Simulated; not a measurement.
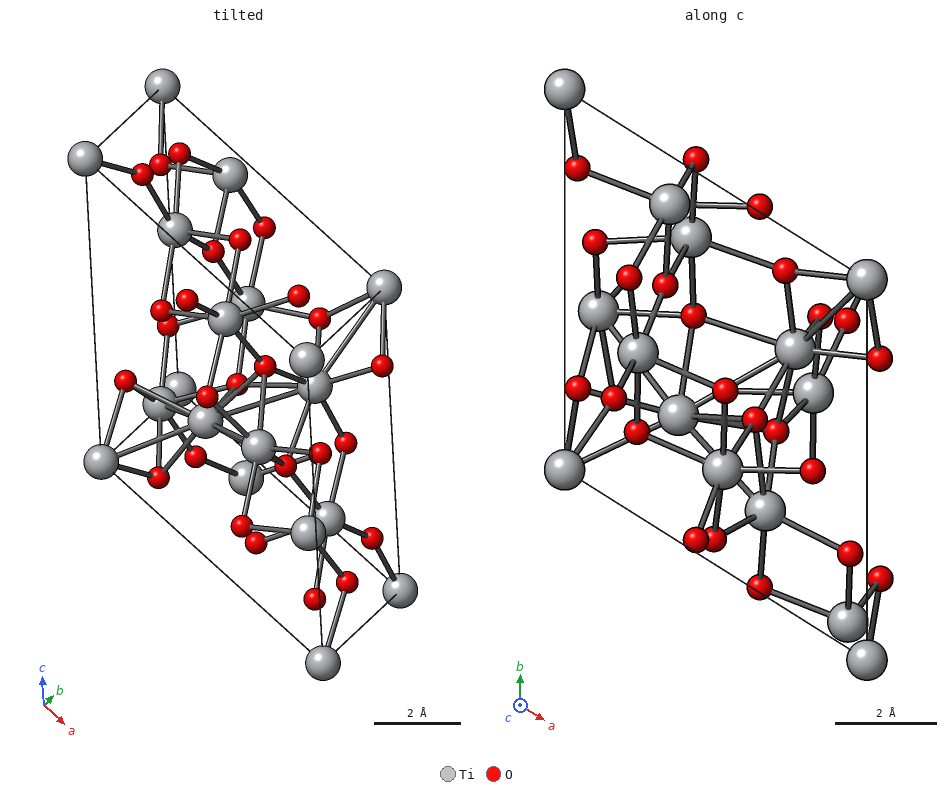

This ball-and-stick model is shown slightly off an axis and along the c axis. Atoms at the boundary of the simulation cell (the box) are drawn once for each face, edge or corner they touch.

Summary of the structure:

- Chemical formula Ti₁₁O₁₉.
- Apart from translations it has no symmetry (space group P1).
- The cell has 30 atoms, namely 11 Ti, 19 O.

The cell started as a structure listed in the Materials Project, repeated into a supercell with a point defect put in. The atoms were relaxed in a fixed cell with DFT PBE+U, scalar-relativistic, plane waves, PAW.

Run time: a run of the PBE+U relaxation behind this (30 atoms in its input) needed 6 min on 4 threads of Arm Neoverse V2, with a peak memory of 1.7 GiB. The host was shared, so the time is rough. The program was a development build.
